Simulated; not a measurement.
**Vibrations at H_S in Al2ZnS4 (Fd-3m)**

Aim: the vibrational modes that H_S brings to Al2ZnS4 (Fd-3m) at charge +1. Model: a cell of 56 host atoms with 1 S taken out and 1 H put in, relaxed beforehand.

Method: plane-wave PAW DFT, PBEsol; finite-displacement force constants among the atoms nearest to a defect, the others at rest; PAW set soft_1.

### Step 1. The starting structure

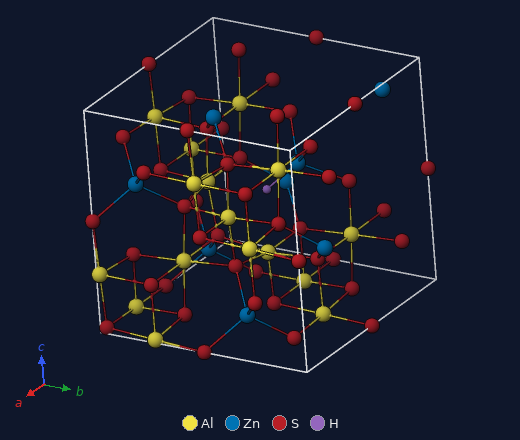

The starting structure, seen slightly off an axis (aluminium yellow, zinc blue, sulfur red, hydrogen purple). Bonds to atoms that aren't drawn are left out. Some periodic images of atoms are drawn too.

The cell holds 56 atoms: 16 Al, 8 Zn, 31 S and 1 H. Cell: a = 9.974 Å, b = 9.974 Å, c = 9.974 Å, α = 90.0°, β = 90.0°, γ = 90.0°. It derives from Al2ZnS4 (space group Fd-3m). Nearest the centre at fractional (0.384, 0.616, 0.616): H26 at 0.37 Å, Zn18 at 2.03 Å, Al1 at 2.60 Å, Al12 at 2.60 Å, Al6 at 2.60 Å, S51 at 3.17 Å, S33 at 3.17 Å, S56 at 3.18 Å. The cell carries charge +1.

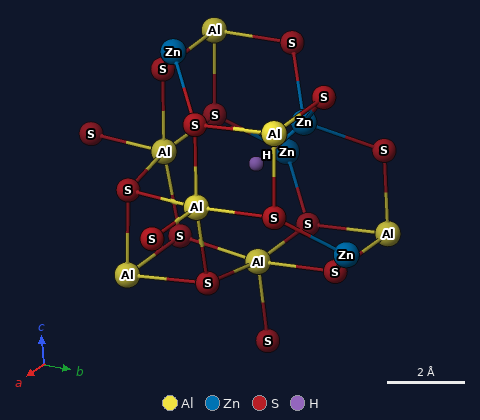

The atoms within 5 Å of the centre.

The cell's shortest repeat is 10.0 Å.

### Step 2. Vibrational modes, charge +1

Displacing only the atoms next to the defect is far cheaper than the whole cell and serves for modes that stay there; each atom costs up to six self-consistent solves.

The 5 atoms nearest to the defect's light atom are displaced in turn, the others stay at rest.

Contents of phon.qp1/input.yaml:

```yaml
crystal:
  lattice:
    - [9.97351626, 0.0, 0.0]
    - [0.0, 9.97351626, 0.0]
    - [0.0, 0.0, 9.97351626]
  atoms:
    - { symbol: Al, position: [0.37382556728, 0.35592056482, 0.62587569826] }
    - { symbol: Al, position: [0.37371368115, 0.8759269589, 0.12169242945] }
    - { symbol: Al, position: [0.87432662193, 0.37560954002, 0.12535296601] }
    - { symbol: Al, position: [0.87798142519, 0.87594831025, 0.62594821105] }
    - { symbol: Al, position: [0.37371419782, 0.12219977084, 0.87548453182] }
    - { symbol: Al, position: [0.37378465903, 0.62642541685, 0.35571504697] }
    - { symbol: Al, position: [0.87427797366, 0.12593848915, 0.37511299615] }
    - { symbol: Al, position: [0.87806184241, 0.62651092432, 0.87549199051] }
    - { symbol: Al, position: [0.12423309918, 0.12220825908, 0.62594864477] }
    - { symbol: Al, position: [0.12428263643, 0.62650138568, 0.12169913886] }
    - { symbol: Al, position: [0.62458997646, 0.12587647709, 0.12537071387] }
    - { symbol: Al, position: [0.64426384804, 0.62634539646, 0.62588568111] }
    - { symbol: Al, position: [0.12364757172, 0.37672780829, 0.87602365792] }
    - { symbol: Al, position: [0.12361306245, 0.87659556537, 0.37615339803] }
    - { symbol: Al, position: [0.62328141175, 0.37692517958, 0.37635173377] }
    - { symbol: Al, position: [0.62348936627, 0.87656770457, 0.876011949] }
    - { symbol: Zn, position: [0.2481043205, 0.25178373457, 0.25121353805] }
    - { symbol: Zn, position: [0.2663177173, 0.7338822502, 0.73323298498] }
    - { symbol: Zn, position: [0.74849771745, 0.25176605947, 0.75156752769] }
    - { symbol: Zn, position: [0.74844861958, 0.75212535261, 0.25122026291] }
    - { symbol: Zn, position: [-5.075181e-05, 0.00028228569, -0.00025787637] }
    - { symbol: Zn, position: [0.00495158696, 0.49654444396, 0.49607266573] }
    - { symbol: Zn, position: [0.50366515672, -0.00474965139, 0.49602213817] }
    - { symbol: Zn, position: [0.503603957, 0.49663232815, -0.00522547892] }
    - { symbol: S, position: [0.38287493565, 0.11722479504, 0.11675292862] }
    - { symbol: H, position: [0.36269442861, 0.63747606365, 0.63641174168] }
    - { symbol: S, position: [0.88296746845, 0.11722633503, 0.61685269277] }
    - { symbol: S, position: [0.88299326375, 0.61733039286, 0.11674823546] }
    - { symbol: S, position: [0.3652615555, 0.3662498489, 0.86258358669] }
    - { symbol: S, position: [0.36524093629, 0.86313670585, 0.36571375373] }
    - { symbol: S, position: [0.86343175056, 0.36739435285, 0.36680030007] }
    - { symbol: S, position: [0.86484436051, 0.86622685395, 0.86569845529] }
    - { symbol: S, position: [0.38070268857, 0.39111731777, 0.39065247928] }
    - { symbol: S, position: [0.38336214197, 0.88161070774, 0.88112145503] }
    - { symbol: S, position: [0.88308492936, 0.38592661685, 0.8843940856] }
    - { symbol: S, position: [0.88306109364, 0.88493390793, 0.38534471571] }
    - { symbol: S, position: [0.3667813001, 0.12492885064, 0.63295255916] }
    - { symbol: S, position: [0.36680954414, 0.63339037493, 0.12462777165] }
    - { symbol: S, position: [0.86530514677, 0.13489652076, 0.13438161541] }
    - { symbol: S, position: [0.87526242168, 0.63340990967, 0.63295083451] }
    - { symbol: S, position: [0.1370992641, 0.36620752737, 0.63444390732] }
    - { symbol: S, position: [0.13399535408, 0.86622190645, 0.13482145574] }
    - { symbol: S, position: [0.63283629936, 0.36735267863, 0.13622387403] }
    - { symbol: S, position: [0.63396131899, 0.86306425033, 0.63443288377] }
    - { symbol: S, position: [0.1339919197, 0.1353808307, 0.86570103404] }
    - { symbol: S, position: [0.13707534254, 0.6349739504, 0.36573461912] }
    - { symbol: S, position: [0.63282953794, 0.13676505365, 0.36680859299] }
    - { symbol: S, position: [0.63396278375, 0.6349472041, 0.86258769974] }
    - { symbol: S, position: [0.11531163915, 0.38591402211, 0.11657498385] }
    - { symbol: S, position: [0.11853293901, 0.88166932689, 0.61628358317] }
    - { symbol: S, position: [0.60907655582, 0.3911105131, 0.61895914146] }
    - { symbol: S, position: [0.61429244245, 0.88488435838, 0.11657808283] }
    - { symbol: S, position: [0.11528244538, 0.11715494623, 0.38534770182] }
    - { symbol: S, position: [0.11863870029, 0.61685718348, 0.88111984711] }
    - { symbol: S, position: [0.61429736587, 0.11714749252, 0.88439850935] }
    - { symbol: S, position: [0.60906583806, 0.61951776571, 0.39065746232] }
  host:
    repeats: [1, 1, 1]
    atoms:
      - { symbol: Al, position: [0.375, 0.375, 0.625] }
      - { symbol: Al, position: [0.375, 0.875, 0.125] }
      # ... 54 more atoms of the perfect host
total_charge: 1
basis:
  ecutwfc: 420
  xc_grid: 2
hamiltonian:
  xc: pbesol
  pseudopotentials: { kind: paw, paw: { folder: soft_1 }, xc_functional: pbe }
kpoints:
  mp_grid: { grid: [1, 1, 1] }
scf:
  occupations: { method: fermi_dirac, width: 0.01 }
  max_iter: 100
output: {}
checkpoint:
  read: "../qp1.relax_smeared.run"
  write: "../phon.qp1.run"
  compress: false
  write_wavefunctions: false
  write_every: 100000
phonons:
  supercell: [1, 1, 1]
  displaced_sites: [0, 5, 11, 17, 25]
```

Started as:

```bash
$ dft run input.yaml --threads 4 --pin off --max-ram 7536MiB --backend cpu --events-out ev --progress --plain --runs-dir out
```

Numbers of over 12 decimals in the logs are rounded to 6 here.

Log:

```text
[... repeated set-up lines and file paths are left out, and long positions are rounded to six places ...]
Engine: dft, aarch64-unknown-linux-gnu
Pseudopotentials: kind: paw
Pseudopotential: Al, paw, valence charge 3, recommended cutoff 420 eV (normal), soft_1/Al.paw
Pseudopotential: Zn, paw, valence charge 12, recommended cutoff 420 eV (normal), soft_1/Zn.paw
Pseudopotential: S, paw, valence charge 6, recommended cutoff 420 eV (normal), soft_1/S.paw
Pseudopotential: H, paw, valence charge 1, recommended cutoff 420 eV (normal), soft_1/H.paw
Functional definition: PBEsol
  exchange = pbesol_x
  correlation = pbesol_c
Crystal: 56 atoms, lattice volume = 992.076 Å³
Basis set: ecut = 420 eV, 19381 PW (Γ), exchange–correlation on 144×144×144 points (8 copies of the dense FFT grid, shifted against one another)
Bands: 221, of which v1, the nominal top of the filled ones, is band 165 counted from 1 (164 counted from 0)
Symmetry: 1 space group operations
k-points: 1
Non-local potential: Al, projectors of the file, l = 0: 2, l = 1: 2, l = 2: 1
Non-local potential: Zn, projectors of the file, l = 0: 2, l = 1: 2, l = 2: 3, l = 3: 1
Non-local potential: S, projectors of the file, l = 0: 2, l = 1: 2, l = 2: 1
Non-local potential: H, projectors of the file, l = 0: 2, l = 1: 1
PAW form: soft (Blöchl's): semilocal exchange-correlation on the pseudo side does not see the compensation charge
PAW frozen core: Al, regenerated for the run's functional, and the local potential with it (the file was generated under x = pbe(κ = 0.804, μ = 0.219515), c = pbe(β = 0.066725))
PAW frozen core: Zn, regenerated for the run's functional, and the local potential with it (the file was generated under x = pbe(κ = 0.804, μ = 0.219515), c = pbe(β = 0.066725))
PAW frozen core: S, regenerated for the run's functional, and the local potential with it (the file was generated under x = pbe(κ = 0.804, μ = 0.219515), c = pbe(β = 0.066725))
PAW one-centre angular grid: Al, 110 points (default); XC on 64 Gauss nodes
PAW one-centre angular grid: Zn, 590 points (default); XC on 64 Gauss nodes
PAW one-centre angular grid: S, 110 points (default); XC on 64 Gauss nodes
PAW one-centre angular grid: H, 110 points (default); XC on 64 Gauss nodes
Initial density: read from a saved state, or passed on in memory by an earlier SCF of this step, an earlier step, the calling program or the single point that the run made first
Initial wavefunctions: those read from a saved state, or passed on in memory by an earlier step or the calling program
Functional: x = pbesol(κ = 0.804, μ = 0.123457), c = pbesol(β = 0.046)
iter 1 solved again at ethr=1.59e-11 eV; its pass at ethr=3.10e-3 eV (dr2=5.25e-8 eV) is discarded
SCF iter   1: F=—  HF=-62150.352143 eV  |F-HF|=—  |Δ(HF+E_count)|=         —  Δρ=1.75e-6  dr2=5.22e-8  ethr=1.59e-11  ⟨swp⟩=2.0  Hψ=618  notcnv=0
preconditioner: auto → Resta (q_TF=auto, 2.271 Å⁻¹)  ε∞=5.2  [insulator: Δε(μ)=2.479 eV  Ē_g=10.498 eV  σ=0.010 eV  W_gap=1.00  n_scr=178 (ndim 8)  ℏωp=21.4 eV  f_vac=0.000  D(μ)=0.00/eV (n_scr^D=0)  ε∞_Penn≈5.2]
SCF iter   2: F=—  HF=-62150.352143 eV  |F-HF|=—  |Δ(HF+E_count)|=   1.63e-9  Δρ=1.13e-6  dr2=2.41e-8  ethr=1.58e-11  ⟨swp⟩=1.0  Hψ=221  notcnv=0
SCF iter   3: F=—  HF=-62150.352143 eV  |F-HF|=—  |Δ(HF+E_count)|=   5.58e-9  Δρ=1.01e-6  dr2=5.86e-9  ethr=7.29e-12  ⟨swp⟩=2.0  Hψ=335  notcnv=0
SCF iter   4: F=—  HF=-62150.352143 eV  |F-HF|=—  |Δ(HF+E_count)|=   2.36e-9  Δρ=1.65e-7  dr2=2.89e-10  ethr=1.78e-12  ⟨swp⟩=2.0  Hψ=354  notcnv=0
SCF iter   5: F=-62150.352143 eV  HF=-62150.352143 eV  |F-HF|=8.73e-11  |Δ(HF+E_count)|=  5.82e-11  Δρ=9.73e-8  dr2=5.95e-11  ethr=1.00e-12  ⟨swp⟩=5.0  Hψ=827  notcnv=0
SCF 1 converged in 5 iterations: F = -62150.352143 eV  dr2 = 5.95e-11
[...]
SCF 7 converged in 10 iterations: F = -62150.352113 eV  dr2 = 1.61e-13
[...]
SCF 8 converged in 9 iterations: F = -62150.352138 eV  dr2 = 4.76e-12
[...]
SCF 9 converged in 10 iterations: F = -62150.352132 eV  dr2 = 3.03e-13
[...]
SCF 10 converged in 9 iterations: F = -62150.352132 eV  dr2 = 3.55e-12
[...]
SCF 11 converged in 10 iterations: F = -62150.352137 eV  dr2 = 2.97e-13
[...]
SCF 12 converged in 9 iterations: F = -62150.352138 eV  dr2 = 3.53e-12
[...]
SCF 13 converged in 10 iterations: F = -62150.352131 eV  dr2 = 3.08e-13
[...]
SCF 14 converged in 9 iterations: F = -62150.352110 eV  dr2 = 3.25e-12
[...]
SCF 27 converged in 10 iterations: F = -62150.352109 eV  dr2 = 2.40e-13
[...]
SCF 28 converged in 9 iterations: F = -62150.352110 eV  dr2 = 4.07e-12
[...]
SCF 29 converged in 10 iterations: F = -62150.352110 eV  dr2 = 2.23e-13
[...]
SCF 30 converged in 9 iterations: F = -62150.352110 eV  dr2 = 4.22e-12
[...]
SCF 31 converged in 10 iterations: F = -62150.352110 eV  dr2 = 2.36e-13
SCF converged after 5 iterations
Free energy (F): -62150.352143 eV
Harris-Foulkes:  -62150.352143 eV  (|F-HF|=8.73e-11)
Internal energy: -62150.352143 eV  (E = F + TS)
E sigma→0 (E₀):  -62150.352143 eV
Fermi energy:    7.220005 eV
--- Per-component energies (eV) ---
  E_band       = 244.629680
  E_kinetic    = 4890.517935
  E_local      = -22279.592367  (includes V_loc(G=0)·N_el)
  E_nonlocal   = 7780.523198
  E_hartree    = 8520.236849
  E_xc         = -3978.806684
  E_vxc        = -3481.118138  (∫ρ·V_xc dr)
  E_paw        = -40542.692579  (= ΣΔE_a)
  E_vpaw       = -3706.170990  (= ΣTr[D̂ρ^β])
  E_aug_tail   = -0.002727  (compensation charges beyond the density's cutoff)
  E_ewald      = -16549.141271
  E_core_change = 8.605502  (= ΣΔE_core)
  E_smearing   = -0.000000  (= −TS)
  E_closure    = 0.000000  (closes the sum)
  E_deformation_potential = 13.178414  (in the stress; not in F)
  Σ components = -62150.352143   (vs F -62150.352143, Δ=0.00e0)
--- Forces (eV/Å), atoms counted from 1 ---
  atom   1  Al     0.00058522    -0.00317857     0.00012701
  atom   2  Al     0.00180791    -0.00180601    -0.00419965
  [... 3 atoms left out ...]
  atom   6  Al    -0.00007276    -0.00065582    -0.00669765
  [... 5 atoms left out ...]
  atom  12  Al     0.00317155     0.00001151    -0.00008265
  [... 5 atoms left out ...]
  atom  18  Zn    -0.00274521     0.00437534     0.00475294
  [... 7 atoms left out ...]
  atom  26  H      0.00134874    -0.00100880     0.00137336
  [... 2 atoms left out ...]
  atom  29  S     -0.00004237     0.00172668    -0.00073225
  [... 3 atoms left out ...]
  atom  33  S      0.00004560     0.00250807     0.00128237
  [... 14 atoms left out ...]
  atom  48  S      0.00025436     0.00062364    -0.00087821
  [... 2 atoms left out ...]
  atom  51  S     -0.00102312     0.00137611    -0.00049384
  [... 4 atoms left out ...]
  atom  56  S     -0.00030420    -0.00109215     0.00070263
  max |Σ_I F_I| component: 9.04e-7 eV/Å
--- Band table (eV) ---
  k-point 0: bands = ["-7.8259", "-7.1001", "-7.0999", "-7.0684", [... 213 left out ...] "13.2884", "13.3859", "13.3863", "13.4378"]
--- Phonons: 30 displaced members + reference (amplitude 0.0025 Å, Σ member SCF iterations 285) ---
  symmetry images taken by strict's conditions (phonons.symmetry_images: auto; settled by no image being taken that strict refuses)
  force constants formed among 5 of 56 sites (Al 0, Al 5, Al 11, Zn 17, H 25); the other 51 at rest. The modes move the named sites alone.
  the frequencies, the zero-point energy and the sums are of the block with the acoustic sum rule laid on its rows. Row sums over every site: 1.3e-4 eV/Å² at the most
  transpose residual: 1.7e-5 eV/Å²
  largest component of a force at the reference: 6.7e-3 eV/Å on a named site, 5.2e-3 eV/Å on a site at rest
  frequencies among the named sites at Γ of the cell (cm⁻¹): 126.79 134.29 134.52 259.78 260.69 286.15 298.93 311.96 311.97 345.92 346.00 370.95 518.16 518.91 1270.02
  unstable modes among the named sites: 0
  frequencies as built, with no sum rule (cm⁻¹): 126.79 134.29 134.51 259.78 260.69 286.15 298.93 311.96 311.97 345.92 346.00 370.95 518.16 518.92 1270.03
  zero-point energy: 0.340649 eV/cell   skipped modes (ω ≤ 0): 0
  not written: the harmonic force-constant file, the file of eigenvectors (these modes' are written with the force constants), the density of states and the dispersion, which are of every site
```

Wall time 2.9 min (4 threads of Arm Neoverse V1, shared host); peak memory 1.1 GiB; 11 min of CPU time.

Reading the cycles: dr2 is the Hartree energy of the density residual (eV), the measure of convergence; HF is the Harris–Foulkes estimate of the energy, which meets the free energy F at convergence.

Frequencies (cm⁻¹): 127, 134, 135, 260, 261, 286, 299, 312, 312, 346, 346, 371, 518, 519, 1270.

The highest modes, neighbours within 0.3 cm⁻¹ together, with the atoms that hold the largest share of the mass-weighted motion:

| mode (cm⁻¹) | modes | mostly on | share |
| --- | --- | --- | --- |
| 1270 | 1 | H26 | 0.99 |
| 519 | 1 | H26 | 0.96 |
| 518 | 1 | H26 | 0.96 |
| 371 | 1 | 3 Al atoms | 1.00 |
| 346 | 2 | 3 Al atoms | 1.00 |
| 312 | 2 | 3 Al atoms | 1.00 |
| 299 | 1 | 3 Al atoms | 1.00 |
| 286 | 1 | 3 Al atoms | 1.00 |
| 261 | 1 | 2 Al atoms | 0.96 |
| 260 | 1 | 3 Al atoms | 0.96 |

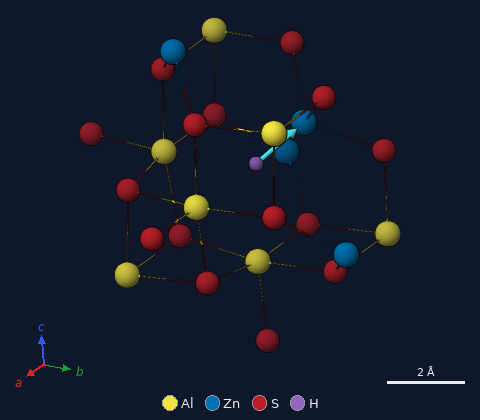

Displacements in the mode at 1270 cm⁻¹; arrows are exaggerated.

The same force constants with one atom's mass changed (harmonic; one of equivalent atoms and modes; a selection: the three modes with most weight on each atom were tried, and rows pass where the shift fits the atom's share). 0.113 u is the muon, whose zero-point motion makes the harmonic value poor.

| atom | mass (u) | new mass (u) | mode (cm⁻¹) | with the new mass (cm⁻¹) | old over new |
| --- | --- | --- | --- | --- | --- |
| H26 | 1.008 | 0.113 | 1270 | 3765 | 0.337 |
| H26 | 1.008 | 0.113 | 519 | 1526 | 0.340 |
| H26 | 1.008 | 0.113 | 518 | 1523 | 0.340 |
| H26 | 1.008 | 2.014 | 1270 | 904 | 1.404 |
| H26 | 1.008 | 2.014 | 519 | 378 | 1.372 |
| H26 | 1.008 | 3.016 | 1270 | 744 | 1.707 |
| H26 | 1.008 | 3.016 | 519 | 322 | 1.612 |

### Step 3. Results

```yaml
atoms_displaced: 5
highest_modes: 1270, 519, 518, 371 cm⁻¹
highest_mode_lies_on: H26, share 0.99
```

In words: The highest mode among the displaced atoms lies at 1270 cm⁻¹, with a share of 0.99 on H26. More than 3 % above the host's highest zone-centre mode (472 cm⁻¹, from a linear-response run of the host's unit cell, which may be at another functional or a lower cutoff, so it is good to some per cent) lie 1270 cm⁻¹ (H26), 519 cm⁻¹ (H26), 518 cm⁻¹ (H26). A mode above the host's spectrum can't spread into the crystal, and holding atoms can only lower the highest mode, so that one is local unless the host has higher modes off the zone centre. In the relaxed cell the nearest neighbours of H26 are Zn18 at 1.67 Å, Al6 at 2.80 Å and Al1 at 2.81 Å. Deuterium moves the 1270 cm⁻¹ mode to 904 cm⁻¹, a ratio of 1.404 against √2 = 1.414 for a hydrogen on a fixed wall. Limits: harmonic modes at zero temperature, the far atoms held, one cell of 56 atoms sampled at the zone centre, and PBEsol's own bond lengths, which move frequencies by a few per cent.

[Logs are printed without paths, hosts, clocks, repeated set-up lines and the standing remarks that a program may print on its own settings, such as how far it seeks lower states.]

[Hosts, paths, dates, database ids (printed as entryN), source tags and the programs' standing remarks are cut or masked in the printed files.]

[For some hosts the program warned that the k-mesh of the response run may be too coarse for force constants and the static dielectric constant; such warnings are not shown here.]
